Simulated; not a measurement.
# CsLuS₂: anisotropic transport of electrons

CsLuS₂ (space group R3̄m, No. 166); a = 3.951 Å and c = 23.720 Å. The plot compares the c axis with directions perpendicular to it, at 300 K. Bands from the unnamed code (r²SCAN, 18 × 18 × 18 k-points) were interpolated to a fine mesh. The Boltzmann equation is solved for rigid bands with a constant relaxation time τ. The cell was relaxed with PBEsol.

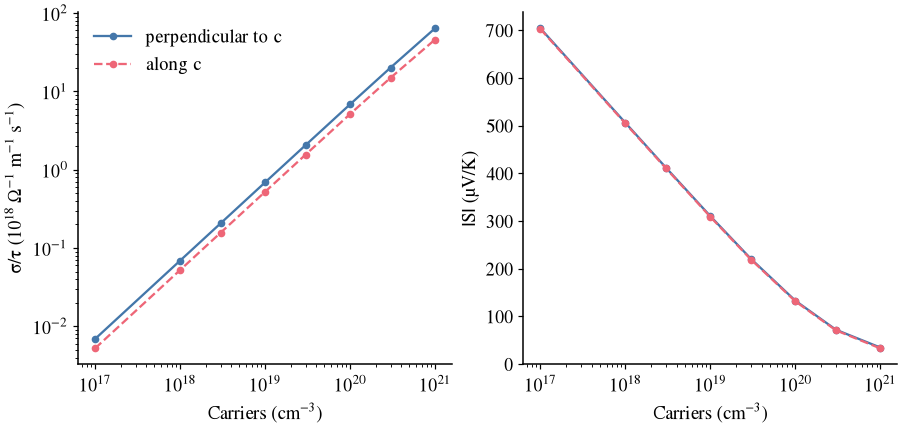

At 10²⁰ electrons per cm³ σ/τ is 1.3 times as large perpendicular to c as along it, while |S| differs by 1 µV/K (133 perpendicular to c, 131 along it). The ratio is that of σ/τ; a relaxation time that depends on direction would change it. The structure is taken as given: this run doesn't tell whether it is the form that the compound takes at room conditions.

Unless a measurement is named, the values are calculated.

Measured cost of this study's runs, whether or not they are used above (unnamed code, r2SCAN, CsLuS2, 4 atoms, k-mesh 9×9×9, cutoff 500 eV), all on 2 threads of Intel Xeon 6975P-C (Granite Rapids), shared host:

| run | dense mesh | wall time |
| --- | --- | --- |
| SCF | – | 11 s |
| SCF, dense-mesh levels and bands, from a saved state | 18×18×18 | 37 s |
| SCF and states at listed k-points, from a saved state | – | 13 s |
